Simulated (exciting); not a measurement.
# X-ray absorption near the O K edge of Nb₂O₅, electron and core hole interacting

Nb₂O₅ (space group C2/m, No. 12), with a = 13.007 Å, b = 3.859 Å, c = 4.019 Å and β = 90.8°. The absorbing O atom has three Nb at 2.01 to 2.21 Å as nearest neighbours. The O K edge comes from the Bethe–Salpeter equation on LDA bands in exciting, an all-electron program, with 45 empty bands on 3 × 3 × 3 k-points and a Lorentzian half width of 0.45 eV. The legend names which part of the interaction between the excited electron and the core hole is kept.

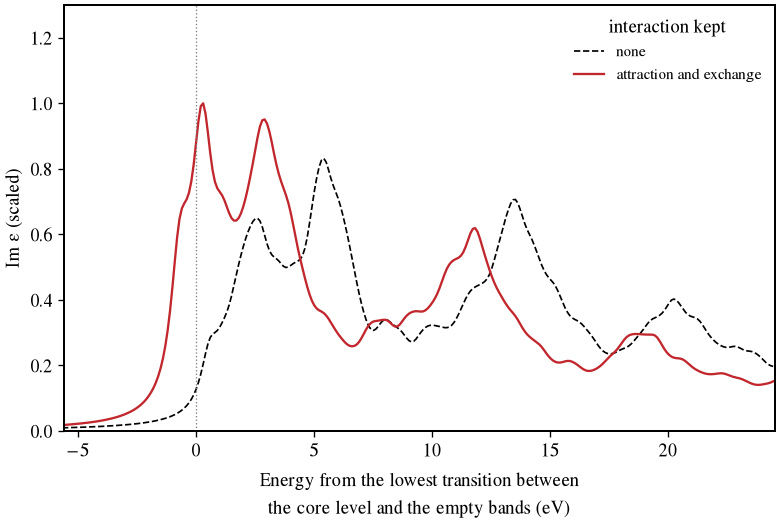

In the range drawn the curve without any interaction is highest at 5.4 eV, the one with the full interaction at 0.3 and 2.9 eV. Of the absorption drawn, the part below 3 eV rises from 14 to 32 %: the attraction between the electron and the hole moves weight down. The first bright line lies 0.7 eV below the plot's zero: there the electron is bound to the core hole, though the broadening merges the line with its neighbours. On 27 k-points such energies aren't converged. Fine structure above the first lines is partly a ripple of the mesh. The crystal has three inequivalent O sites; this is one of them. The run says nothing on whether this crystal structure is the stable one.

Values given without a source come from calculations.

Measured cost of the runs behind these results (exciting, LDA, LAPW, Nb2O5, 7 atoms), on shared hosts:

| run | k-mesh | empty bands | hardware | wall time |
| --- | --- | --- | --- | --- |
| SCF | 4×4×3 | – | 4 MPI ranks of Arm Neoverse V1 | 5.2 min |
| core-level BSE, from stored matrix elements | 3×3×3 | 45 | 4 MPI ranks of Arm Neoverse V1 | 16 min |
| independent-particle core spectrum, from stored matrix elements | 3×3×3 | 45 | 4 threads of Arm Neoverse V1 | 3 s |

Each time is that of one step. Some steps read the files of earlier runs, which need not all be listed here.
